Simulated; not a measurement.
# MoS₂ splits light in two

MoS₂ in the trigonal space group R3m; a = 3.160 Å and c = 18.450 Å. The program computed the response with PBE, for independent particles, on a mesh of 6 × 6 × 6 k-points.

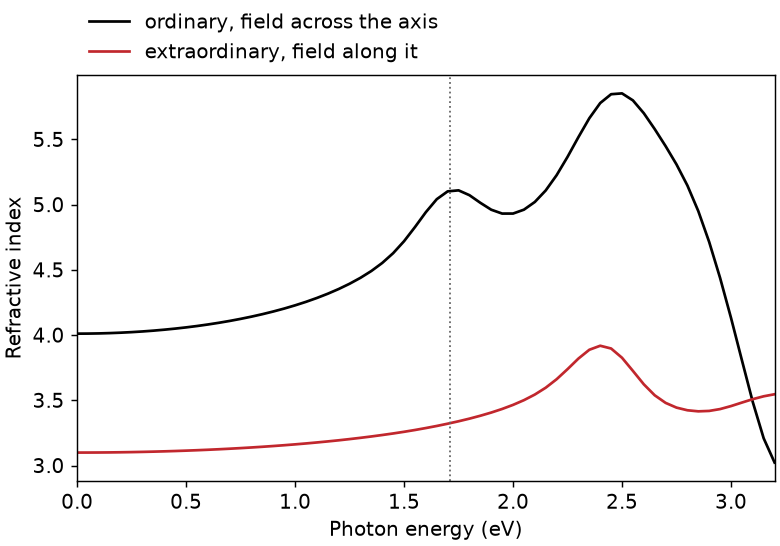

| photon energy (eV) | ordinary | extraordinary | difference |
| --- | --- | --- | --- |
| 0 | 4.011 | 3.099 | −0.912 |
| 1 | 4.228 | 3.162 | −1.066 |

In this calculation the crystal is optically negative below the gap: light polarised along the optic axis sees the lower index, and the difference far below the gap is −0.912. At 1.6 eV, just below the smallest vertical gap on the mesh of 1.71 eV, it is −1.655. The dotted line marks that gap. Local fields are left out. They act differently on the two directions and can change the difference.

Small bumps, above all near the onset, can be left over from the k-mesh. The smallest gap of all, 1.02 eV on the mesh, is indirect; the weak absorption that sets in there needs phonons and is missing here. PBE as a rule gives too small a gap, and with it too large a refractive index.

Run time: 16 s on 4 threads of Arm Neoverse V1, shared host (SCF and optical response, PBE, MoS2, 3 atoms, k-mesh 8×8×8, cutoff 420 eV, dense mesh 6×6×6).
